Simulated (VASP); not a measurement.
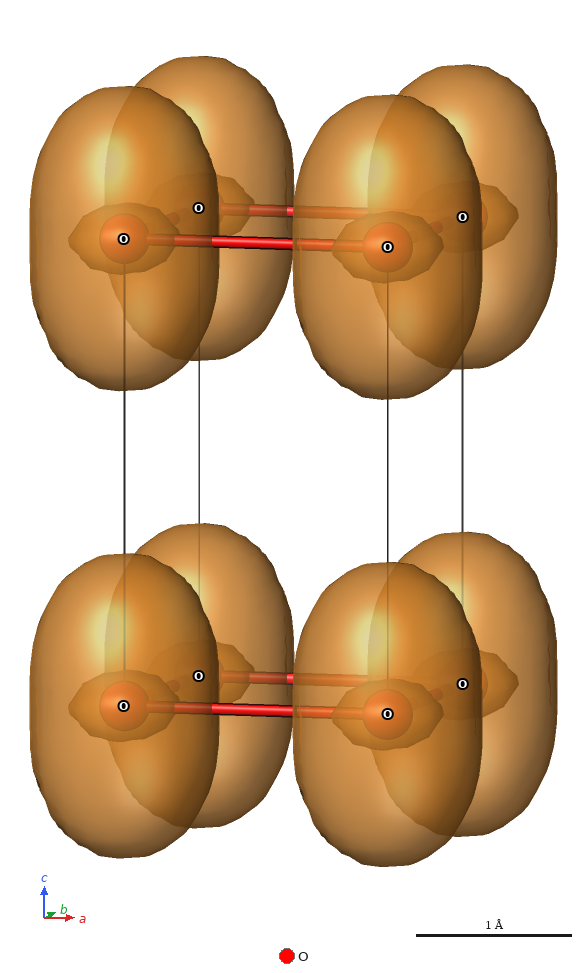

The picture shows: O. Isosurface of the ELF at 0.7 (orange), seen slightly off an axis. Core shells and regions of very low density are left out. Sticks mark near contacts.

Space group P4/mmm; a structure from a database of computed crystals, not necessarily the ambient phase.

Level of theory: VASP 6.6.1, VASP Kohn-Sham DFT of a periodic cell, PBEsol, VASP PAW PBE potentials, recommended.

```yaml
crystal:
  lattice:
    - [1.77559, 0.00000, 0.00000]
    - [0.00000, 1.77559, 0.00000]
    - [0.00000, 0.00000, 3.05305]
  atoms:
    - { symbol: O, position: [0.00000, 0.00000, 0.00000] }
```

**Describe the localisation domains.**

The surface consists of one region wrapped around O (its valence shell), counted in one cell of 1 atoms. Any copies at cell faces, edges or corners count once. Profiles from the grid: O–O (1.78 Å): the ELF peaks at about 0.75 in the valence shell of O, 0.5 Å from its nucleus, and drops to about 0.35 between the two atoms.

Cost: the PBEsol single point behind this took 3 s of wall time on one MPI rank of Intel Xeon 6975P-C (Granite Rapids). Command: `mpirun -np 1 vasp_std > vasp.out`. The host was shared with other jobs, which can slow a run.
